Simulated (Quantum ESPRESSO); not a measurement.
# Zone-centre vibrations of ZnSe

Stilleite (ZnSe) in the cubic space group F4̄3m; a = 5.732 Å. Zone-centre modes computed with PBE in Quantum ESPRESSO (a plane-wave cutoff of 612 eV and 8 × 8 × 8 k-points), at the computed lattice constants. Each line is drawn with a width of 10 cm⁻¹, chosen for the plot; the lines are those of transverse modes, and the longitudinal ones of polar modes lie higher.

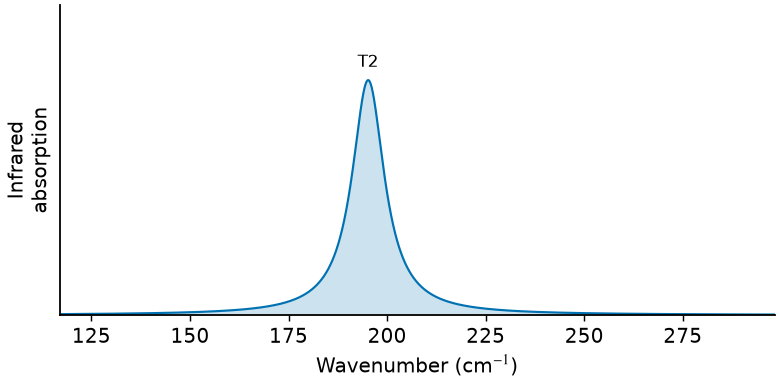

With two atoms in the primitive cell there are 3 optical modes. The two transverse ones lie at 195.2 cm⁻¹; the longitudinal one is lifted by its electric field.

Wall times in the study that this comes from, which may hold more runs than are used here (PBE, ZnSe, 2 atoms, k-mesh 8×8×8, cutoff 45 Ry), on shared hosts:

| program | run | hardware | wall time |
| --- | --- | --- | --- |
| Quantum ESPRESSO's pw.x | SCF | 4 MPI ranks of Intel Xeon at 2.70GHz | 8.7 s |
| Quantum ESPRESSO's ph.x | phonons by linear response | 4 MPI ranks of Intel Xeon at 2.70GHz | 3 min |
| Quantum ESPRESSO's dynmat.x | zone-centre modes, IR and Raman | 1 thread of Intel Xeon at 2.70GHz | 0.7 s |

Each time is that of one step. Some steps read the files of earlier runs, which need not all be listed here.

[This study's Quantum ESPRESSO runs used version 7.5.]
